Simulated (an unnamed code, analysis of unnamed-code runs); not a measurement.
# Charge state −1 of Ca_Al-Bi_N in AlN (P6_3mc), part 2 of 2

Aim: the structure, spin and electronic states of Ca_Al-Bi_N in AlN (P6_3mc) with charge −1. The model is a cell of 72 host atoms with 1 Ca put on a site of the host and 1 Bi put on a site of the host.

unnamed code; plane-wave PAW DFT, PBE; relaxation and single points of a defect supercell at fixed charge in a uniform background.

So far: Starting point; Relaxation, PBE.

## (3) Single point

Level of this step: plane-wave PAW DFT, PBE; single point of a charged defect supercell on the structure relaxed with PBE; PAW set soft_1 (unnamed code).

The relaxed structure is kept and the sampling changed to a 2×2×2 shifted mesh. This run also reports how far each state near the gap is spread.

The sampling is now a 2×2×2 shifted mesh.

Contents of qm1.point/input.yaml:

```yaml
crystal:
  checkpoint: "../qm1.relax_smeared.run"
  host: checkpoint
total_charge: -1
basis:
  ecutwfc: 420
  xc_grid: 2
hamiltonian:
  xc: pbe
  pseudopotentials: { kind: paw, paw: { folder: soft_1 } }
kpoints:
  mp_grid: { grid: [2, 2, 2], shift: [0.5, 0.5, 0.5] }
scf:
  occupations: { method: fermi_dirac, width: 0.01 }
  max_iter: 80
output:
  forces: true
  eigenvalues: true
  charged_corrections:
    epsilon: [4.49, 4.49, 4.72]
    static_epsilon: [8.15, 8.15, 9.65]
    defect_position: [0.333333, 0.5, 0.47]
  eigenstates: { localisation: true }
  populations: true
  band_densities: [{ bands: [v1, v1] }, { bands: [c1, c1] }]
  write_density: true
  write_potential: true
  volumetric_format: npy
checkpoint:
  read: "../qm1.relax_smeared.run"
  write: "../qm1.point.run"
  compress: false
  write_wavefunctions: false
  write_every: 100000
```

Run with:

```sh
> dft run input.yaml --threads 4 --pin off --max-ram 7536MiB --backend cpu --events-out ev --progress --plain --runs-dir out
```

Numbers of over 12 decimals in the logs are rounded to 6 here.

Output:

```text
[...]
Warning: the atoms were moved onto the symmetric positions of the space group found under crystal.symmetry.tolerance 1.0e-5 (fractional; [...]
Warning: crystal.symmetry: narrowed to the stabiliser of the k-point mesh — unitary ops 2 → 1; [...]
Warning: checkpoint.read: the run can stay near the saved state's solution: 18 site(s) moved relative to the saved geometry (max |Δs| = 2.461e-6 fractional); [...]
crystal.checkpoint: the structure is that of <dir>, a `relax` run, at its step 11: its result, under pbe at a charge of -1 e; 72 atoms read, 0 with a starting moment; crystal.structure_sha256 for this input is
[...]
Crystal: 72 atoms, lattice volume = 766.132 Å³
Basis set: ecut = 420 eV, 14913 PW (Γ), exchange–correlation on 128×128×144 points (8 copies of the dense FFT grid, shifted against one another)
Bands: 225, of which v1, the nominal top of the filled ones, is band 153 counted from 1 (152 counted from 0)
Symmetry: 1 space group operations
k-points: 4 of 8 (time reversal used)
[...]
SCF iter   8: F=-46545.403829 eV  HF=-46545.403829 eV  |F-HF|=3.76e-8  |Δ(HF+E_count)|=   6.07e-8  Δρ=2.60e-6  dr2=5.20e-8  ethr=3.27e-11  ⟨swp⟩=12.0  Hψ=5255  notcnv=0
SCF 1 converged in 8 iterations: F = -46545.403829 eV  dr2 = 5.20e-8
[...]
SCF converged after 8 iterations
Free energy (F): -46545.403829 eV
[...]
Internal energy: -46545.403829 eV  (E = F + TS)
E sigma→0 (E₀):  -46545.403829 eV
Fermi energy:    10.966693 eV
[...]
--- Forces (eV/Å), atoms counted from 1 ---
  atom   1  Al    -0.02071843     0.02218145     0.09498587
  atom   2  Al    -0.03811638    -0.04798402     0.07695278
  [... 6 atoms left out ...]
  atom   9  Al     0.01359011     0.00651317     0.02883632
  atom  10  Al    -0.06328986    -0.00539729     0.07931972
  atom  11  Bi     0.00975585    -0.00372201    -0.18081279
  [... 1 atom left out ...]
  atom  13  Al    -0.02077435    -0.01297927     0.05130460
  [... 20 atoms left out ...]
  atom  34  Ca     0.11969462     0.06878527     0.23748797
  atom  35  N     -0.21416480     0.03481092    -0.07820627
  [... 4 atoms left out ...]
  atom  40  N     -0.01052579    -0.00431959    -0.34480393
  [... 1 atom left out ...]
  atom  42  Al    -0.03423709    -0.02198430     0.03528293
  atom  43  N     -0.07024203    -0.19808541    -0.07575456
  [... 29 atoms left out ...]
  max |Σ_I F_I| component: 7.21e-5 eV/Å
[...]
F Makov-Payne    = n/a  (the rows are of the electrons' constant alone; dft place-levels tells what screens the charge)
[...]
--- Band table (eV) ---
[...]
[... further k-points left out ...]
--- Löwdin populations: 72 sites ---
  site symbol       q [e]
     0     Al      1.9233
     1     Al      2.1505
  [... 6 atoms left out ...]
     8     Al      2.0679
     9     Al      2.1511
    10     Bi     15.4396
  [... 1 atom left out ...]
    12     Al      1.9666
  [... 20 atoms left out ...]
    33     Ca      8.1455
    34      N      6.1472
  [... 4 atoms left out ...]
    39      N      6.0975
  [... 1 atom left out ...]
    41     Al      1.9511
    42      N      6.1476
  [... 29 atoms left out ...]
  spilling = 0.008791 (of n_electrons = 306.000000)
--- Band densities, each state counted as filled ---
  window                                       electrons  max residual (eV)  cut levels
  bands: [v1, v1]                               2.000000             2.6e-9           0
  bands: [c1, c1]                               2.000000             1.1e-4           0
```

Elapsed: 46 s, on 4 threads of Arm Neoverse V2, shared host; peak memory 3.2 GiB; 3 min of CPU time.

Under PBE at a 2×2×2 shifted mesh the largest force component on this structure is 0.34 eV/Å, so it isn't at rest in these settings.

States next to the filling edge at the first k-point, on the run's own zero (eigenstates.tsv). The participation number counts the atoms that a state is spread over, of 72; bands count from 0.

```
spin  band  energy (eV)  occupation  participation  largest share on  share
both   147        7.412        2.00           10.7               N40   0.26
both   148        7.700        2.00            8.5               N35   0.25
both   149        8.009        2.00            7.2               N43   0.28
both   150        9.050        2.00            7.9              Bi11   0.30
both   151        9.226        2.00            6.8              Bi11   0.33
both   152        9.547        2.00            5.9              Bi11   0.36
both   153       12.416        0.00           35.7              Al10   0.07
both   154       12.533        0.00           39.0              Ca34   0.10
both   155       12.607        0.00           47.4              Al29   0.05
both   156       12.777        0.00           43.4              Ca34   0.07
both   157       12.823        0.00           58.2              Ca34   0.05
```

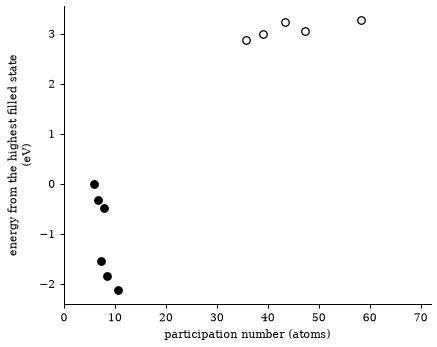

States next to the filling edge at the first k-point: energy against spread. Filled marks are occupied, open marks empty.

Under PBE at the first k-point of a 2×2×2 shifted mesh, the highest filled state is spread over 6 of 72 atoms, and the lowest empty one, 2.87 eV above it, is spread over 36 of 72 atoms.

Löwdin populations of the atoms near the centre, and their excess over far atoms of the same element, which can also hold differences between inequivalent host sites (the log counts sites from 0):

```
atom  distance from the centre (Å)  electrons  excess
Bi11                          0.60     15.440       -
Ca34                          2.03      8.146       -
Al10                          2.61      2.151   0.223
 Al2                          2.62      2.150   0.222
 N43                          2.76      6.148   0.122
 N35                          2.77      6.147   0.121
Al13                          2.96      1.967   0.039
 Al9                          3.01      2.068   0.140
```

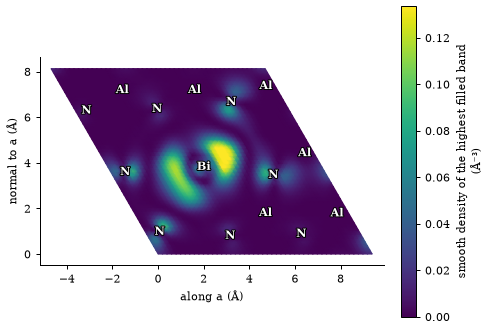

Smooth density of the highest filled band in the ab plane at fractional z = 0.470, through the centre, with atoms of N and Bi and Al within 0.45 Å of it.

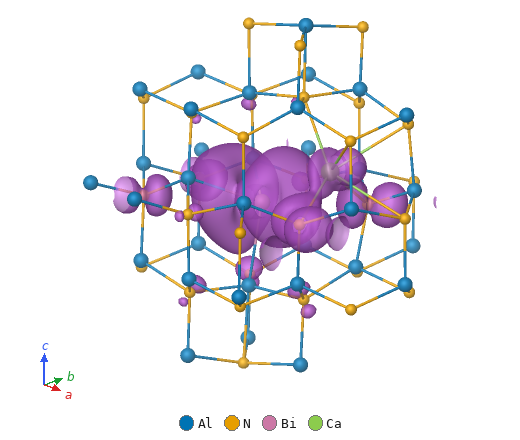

Surface of smooth density of the highest filled band = 0.017 Å⁻³, which holds about 70 % of the integral of its size. Atoms within 5.5 Å of the centre are drawn.

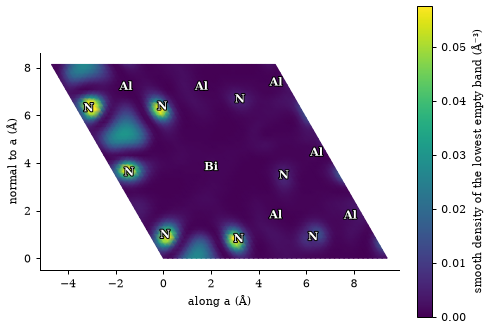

Smooth density of the lowest empty band in the ab plane at fractional z = 0.470, through the centre, with atoms of N and Bi and Al within 0.45 Å of it.

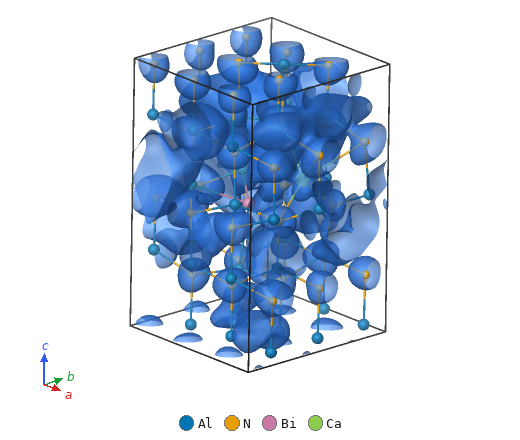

Surface of smooth density of the lowest empty band = 0.0029 Å⁻³, which holds about 70 % of the integral of its size.

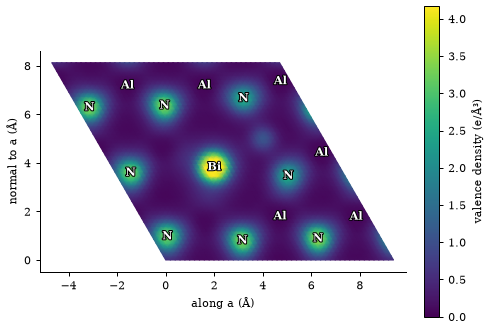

Valence density in the ab plane at fractional z = 0.470, through the centre, with atoms of N and Bi and Al within 0.45 Å of it. It is the smooth field of the valence electrons, not physical close to the nuclei.

From the caveats of place-levels on the PBE run of this state at a 2×2×2 shifted mesh, each cut to its opening words:

- charge −1: it parts from the run at its places by a charge that spreads by about 1.9 Å along one vector (1.4 Å or more is wide), by its potential at epsilon [4.49, 4.49, [...]
- charge −1: the far atoms show a dipole or second moment of the defect's charge, for which the correction takes or leaves out 0.132 eV: further moments aren't read, and [...]
- charge −1: its sublattices stand up to 0.0166 Å off the host's, which by the two runs' forces adds about -0.02 eV to its energy against the host's, and moves the band [...]

## (4) Outcome

```yaml
charge: −1
total_moment: none, the run has no spin polarisation
energy_gained_in_the_first_finished_relaxation_of_this_state_as_set_up: 24.90 eV, from the randomly displaced start
largest_displacement_from_the_ideal_sites: 1.09 Å
atoms_nearest_to_the_centre: Bi 0.60, Ca 2.03, Al 2.61, Al 2.62, N 2.76, N 2.77 Å
highest_filled_state_at_the_first_k_point: spread over 6 of 72 atoms
lowest_empty_state_at_the_first_k_point: 2.87 eV above it, spread over 36 of 72 atoms
```

**Reading.** At charge −1 the cell relaxes by 24.90 eV from its start (a figure that depends in part on that start) in its first finished relaxation; after the last one (PBE) atoms stand up to 1.09 Å from the ideal sites; at the first k-point the highest filled state is spread over 6 of 72 atoms and the lowest empty one lies 2.87 eV above it. place-levels (PBE) holds charge −1 at 0 μB, and puts (0/−1) at 2.43 eV above the valence top, with a gap of 4.02 eV. The energy fell by 24.898 eV from the randomly displaced start; against the sites as typed, Ca34 ends farthest off, by 1.09 Å, once the mean shift is taken out. Against a neutral run at the same places, place-levels reads the difference in charge as wide (1.85 Å where it is widest against the cell, wide from 1.41 Å); the carrier so read can be that of either run. What this leaves open: PBE makes the gap too small and tends to spread out bound carriers; spin–orbit coupling, which can matter with heavy atoms, is left out; force components of up to 0.34 eV/Å remain in a run at the final settings.

[Logs are printed without paths, hosts, clocks, repeated set-up lines and the standing remarks that a program may print on its own settings, such as how far it seeks lower states.]

[Hosts, paths, dates, database ids (printed as entryN), source tags and the programs' standing remarks are cut or masked in the printed files.]

[A defect's name tells the site on which it was built; relaxed atoms can leave that site.]

[For some hosts the program warned that the k-mesh of the response run may be too coarse for force constants and the static dielectric constant; such warnings are not shown here.]
